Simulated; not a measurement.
# BP (F-43m): F_P, q = 0, part 2 of 2

One charge state (0) of a substitutional impurity in BP (F-43m), run in a cell of 54 host atoms with 1 P taken out and 1 F put in.

Plane-wave PAW DFT, r2SCAN; relaxation and single points of a defect supercell.

So far. Step 2 (Geometry, r2SCAN): Among the atoms that came to bonding distance: B33–F10 1.43 Å (from 1.96).

**3. Single point**

Level of this step: plane-wave PAW DFT, r2SCAN; single point of a neutral defect supercell on the structure relaxed with r2SCAN; PAW set soft_1.

This run also reports how far each state near the gap is spread.

Contents of q0.point/input.yaml:

```yaml
crystal:
  checkpoint: "../q0.relax.run"
  host: checkpoint
basis:
  ecutwfc: 500
  xc_grid: 2
hamiltonian:
  xc: r2scan
  pseudopotentials: { kind: paw, paw: { folder: soft_1 } }
kpoints:
  mp_grid: { grid: [2, 2, 2], shift: [0.5, 0.5, 0.5] }
scf:
  occupations: { method: fixed }
  max_iter: 80
output:
  forces: true
  eigenvalues: true
  charged_corrections:
    epsilon: 9.31
    static_epsilon: 9.42
    defect_position: [0.25, 0.583333, 0.583333]
  eigenstates: { localisation: true }
  populations: true
  band_densities: [{ bands: [v1, v1] }, { bands: [c1, c1] }]
  write_density: true
  write_potential: true
  volumetric_format: npy
checkpoint:
  read: "../q0.relax.run"
  write: "../q0.point.run"
  compress: false
  write_wavefunctions: false
  write_every: 100000
```

The run is started by

```sh
> dft run input.yaml --threads 4 --pin off --max-ram 7536MiB --backend cpu --events-out ev --progress --plain --runs-dir out
```

Numbers of over 12 decimals in the logs are rounded to 6 here.

Output:

```text
[...]
crystal.checkpoint: the structure is that of <dir>, a `relax` run, at its step 7: its result, under r2scan at a charge of 0 e; 54 atoms read, 0 with a starting moment; crystal.structure_sha256 for this input is
[...]
Crystal: 54 atoms, lattice volume = 630.129 Å³
Basis set: ecut = 500 eV, 16049 PW (Γ), exchange–correlation on 144×144×144 points (8 copies of the dense FFT grid, shifted against one another)
Bands: 163, of which v1, the nominal top of the filled ones, is band 109 counted from 1 (108 counted from 0)
Symmetry: 1 space group operations
[...]
k-points: 4 of 8 (time reversal used)
[...]
Stability of the state it starts from, as read at its close in the unpolarized treatment: not read negative (Ritz values of 1 − χ₀K, real part plus size of imaginary part, from 1.0 to 1.5, by its mixing steps under no symmetry)
[...]
SCF iter   1: F=—  HF=-24796.522901 eV  |F-HF|=—  |Δ(HF+E_count)|=         —  Δρ=8.80e-7  dr2=3.97e-9  dr2_τ=2.75e-10  ethr=5.76e-12  ⟨swp⟩=3.0  Hψ=1538  notcnv=0
[...]
SCF iter   2: F=-24796.522901 eV  HF=-24796.522901 eV  |F-HF|=6.77e-10  |Δ(HF+E_count)|=   1.18e-9  Δρ=5.42e-7  dr2=1.66e-9  dr2_τ=7.25e-11  ethr=1.82e-12  ⟨swp⟩=8.0  Hψ=2955  notcnv=0
SCF 1 converged in 2 iterations: F = -24796.522901 eV  dr2 = 1.66e-9
[...]
SCF converged after 2 iterations
Free energy (F): -24796.522901 eV
[...]
Internal energy: -24796.522901 eV  (E = F + TS)
E sigma→0 (E₀):  -24796.522901 eV
Fermi energy:    9.635271 eV
[...]
--- Forces (eV/Å), atoms counted from 1 ---
  atom   1  B      0.00000290    -0.00099272    -0.00009896
  atom   2  P      0.00192803    -0.00034223    -0.00013532
  [... 1 atom left out ...]
  atom   4  P     -0.00817274    -0.00214855    -0.01037360
  [... 5 atoms left out ...]
  atom  10  F      0.01140048     0.01324365     0.01501137
  [... 5 atoms left out ...]
  atom  16  P      0.00469829    -0.01408296     0.00780532
  atom  17  B      0.00906553    -0.00583009    -0.00526288
  [... 10 atoms left out ...]
  atom  28  P     -0.00935103     0.00440077     0.00405760
  atom  29  B     -0.00752348     0.00722558    -0.00542104
  [... 3 atoms left out ...]
  atom  33  B      0.00317864     0.00428768     0.00694240
  [... 1 atom left out ...]
  atom  35  B     -0.00100723     0.00509963    -0.00212760
  [... 10 atoms left out ...]
  atom  46  P      0.00054399    -0.00741427    -0.01273296
  [... 5 atoms left out ...]
  atom  52  P     -0.00197363    -0.00072823     0.00516230
  [... 2 atoms left out ...]
  max |Σ_I F_I| component: 3.70e-3 eV/Å
--- Band table (eV) ---
[...]
[... further k-points left out ...]
--- Löwdin populations: 54 sites ---
  site symbol       q [e]
     0      B      3.6321
     1      P      4.3003
  [... 1 atom left out ...]
     3      P      4.2732
  [... 5 atoms left out ...]
     9      F      7.3062
  [... 5 atoms left out ...]
    15      P      4.2715
    16      B      3.4810
  [... 10 atoms left out ...]
    27      P      4.2716
    28      B      3.4814
  [... 3 atoms left out ...]
    32      B      3.1874
  [... 1 atom left out ...]
    34      B      3.5175
  [... 10 atoms left out ...]
    45      P      4.2731
  [... 5 atoms left out ...]
    51      P      4.2745
  [... 2 atoms left out ...]
  spilling = 0.008678 (of n_electrons = 218.000000)
--- Band densities, each state counted as filled ---
  window                                       electrons  max residual (eV)  cut levels
  bands: [v1, v1]                               2.000000             3.2e-9           0
  bands: [c1, c1]                               2.000000             2.0e-5           0
```

Elapsed: 29 s, on 4 threads of Arm Neoverse V1, shared host; peak memory 2.6 GiB; 1.9 min of CPU time.

From eigenstates.tsv, first k-point; energies on the run's zero. The participation number counts the atoms that a state is spread over, of 54; bands count from 0.

```
spin  band  energy (eV)  occupation  participation  largest share on  share
both   103        7.679        2.00           49.4               B31   0.03
both   104        7.739        2.00           46.5                B3   0.03
both   105        7.839        2.00           48.0                B9   0.03
both   106        8.516        2.00           47.8                B5   0.03
both   107        8.567        2.00           48.7                B9   0.03
both   108        9.095        2.00           14.6               B17   0.14
both   109       10.489        0.00           11.9               B35   0.25
both   110       10.649        0.00           20.1               B17   0.14
both   111       10.905        0.00           51.4               P36   0.03
both   112       11.025        0.00           40.2               B17   0.07
both   113       11.070        0.00           46.1               B35   0.05
```

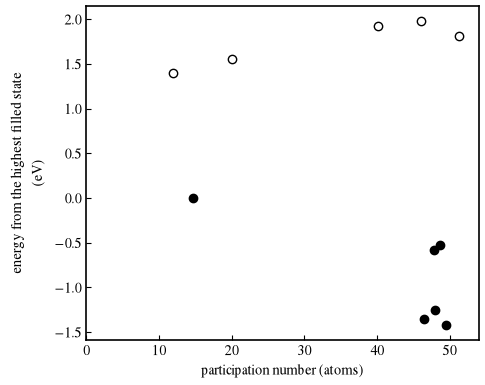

States next to the filling edge at the first k-point: energy against spread. Filled marks are occupied, open marks empty.

Under r2SCAN at the first k-point of a 2×2×2 shifted mesh, the highest filled state is spread over 15 of 54 atoms, and the lowest empty one, 1.39 eV above it, is spread over 12 of 54 atoms.

Löwdin populations of the atoms near the centre, and their excess over far atoms of the same element, which can also hold differences between inequivalent host sites (the log counts sites from 0):

```
atom  distance from the centre (Å)  electrons  excess
 F10                          0.58      7.306       -
 B33                          2.00      3.187  -0.440
 B17                          2.21      3.481  -0.146
 B35                          2.21      3.518  -0.109
 B29                          2.21      3.481  -0.146
 P46                          3.19      4.273  -0.029
  P4                          3.19      4.273  -0.028
 P16                          3.19      4.272  -0.030
```

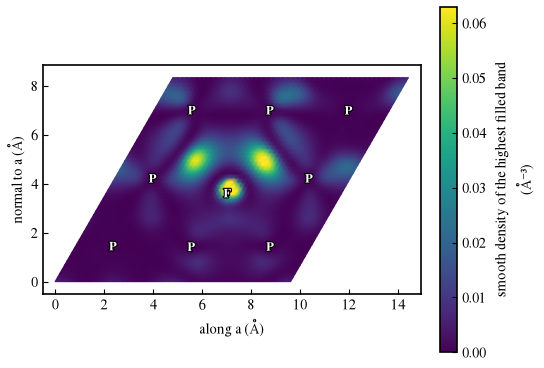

Smooth density of the highest filled band in the ac plane at fractional y = 0.583, through the centre, with atoms of P and F within 0.45 Å of it.

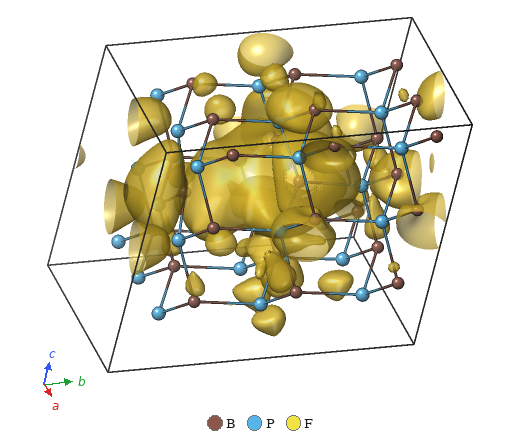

Surface of smooth density of the highest filled band = 0.0058 Å⁻³, which holds about 70 % of the integral of its size.

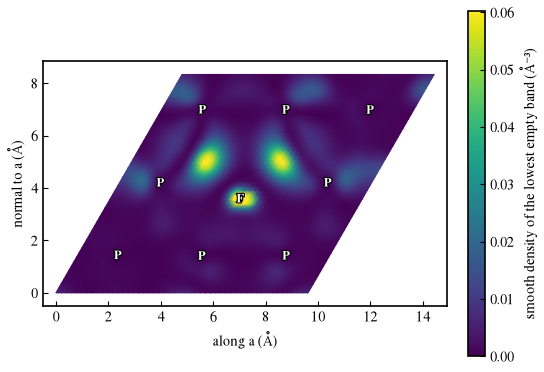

Smooth density of the lowest empty band in the ac plane at fractional y = 0.583, through the centre, with atoms of P and F within 0.45 Å of it.

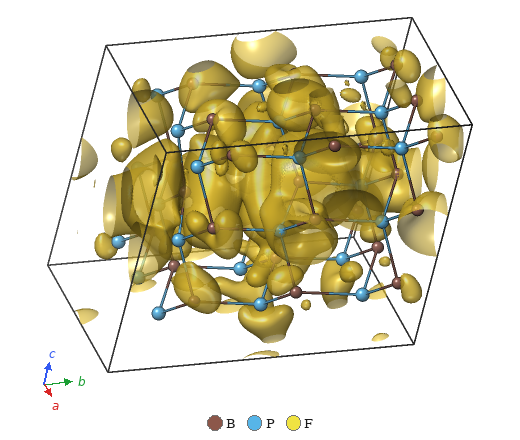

Surface of smooth density of the lowest empty band = 0.0033 Å⁻³, which holds about 70 % of the integral of its size.

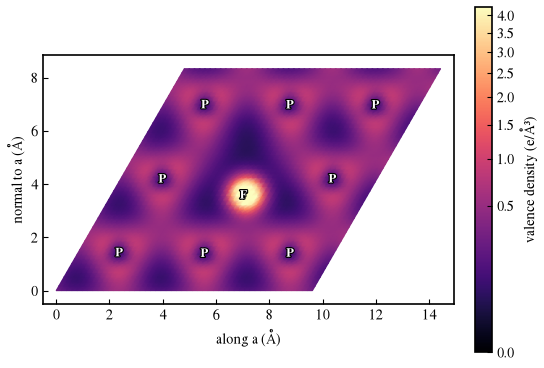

Valence density in the ac plane at fractional y = 0.583, through the centre, with atoms of P and F within 0.45 Å of it. It is the smooth field of the valence electrons, not physical close to the nuclei. The colour scale is stretched toward low values.

**4. Results**

```json
{
 "charge": "0",
 "total moment": "none, the run has no spin polarisation",
 "energy gained in the first finished relaxation of this state as set up": "2.40 eV, from the randomly displaced start",
 "largest displacement from the ideal sites": "0.57 Å",
 "neighbours of F10": "B 1.43, B 2.45, B 2.45, B 2.49, P 2.75, P 2.78, P 2.78 Å",
 "move of F10 off its site": "0.57 Å",
 "highest filled state at the first k-point": "spread over 15 of 54 atoms",
 "lowest empty state at the first k-point": "1.39 eV above it, spread over 12 of 54 atoms"
}
```

In words: At charge 0 the cell relaxes by 2.40 eV from its start (a figure that depends in part on that start) in its first finished relaxation; after the last one (r2SCAN) atoms stand up to 0.57 Å from the ideal sites; at the first k-point the highest filled state is spread over 15 of 54 atoms and the lowest empty one lies 1.39 eV above it. place-levels (r2SCAN) holds charge 0 at 0 μB (lowest) and 2 μB (0.33 eV over the lowest), and puts (+1/0) at 0.44 eV and (0/−1) at 1.42 eV above the valence top, with a gap of 1.41 eV. The energy fell by 2.399 eV from the randomly displaced start; against the sites as typed, F10 ends farthest off, by 0.57 Å, once the mean shift is taken out. Keep in mind: r2SCAN makes the gap too small and tends to spread out bound carriers.

[Logs are printed without paths, hosts, clocks, repeated set-up lines and the standing remarks that a program may print on its own settings, such as how far it seeks lower states.]

[Hosts, paths, dates, database ids (printed as entryN), source tags and the programs' standing remarks are cut or masked in the printed files.]

[A defect's name tells the site on which it was built; relaxed atoms can leave that site.]

[For some hosts the program warned that the k-mesh of the response run may be too coarse for force constants and the static dielectric constant; such warnings are not shown here.]
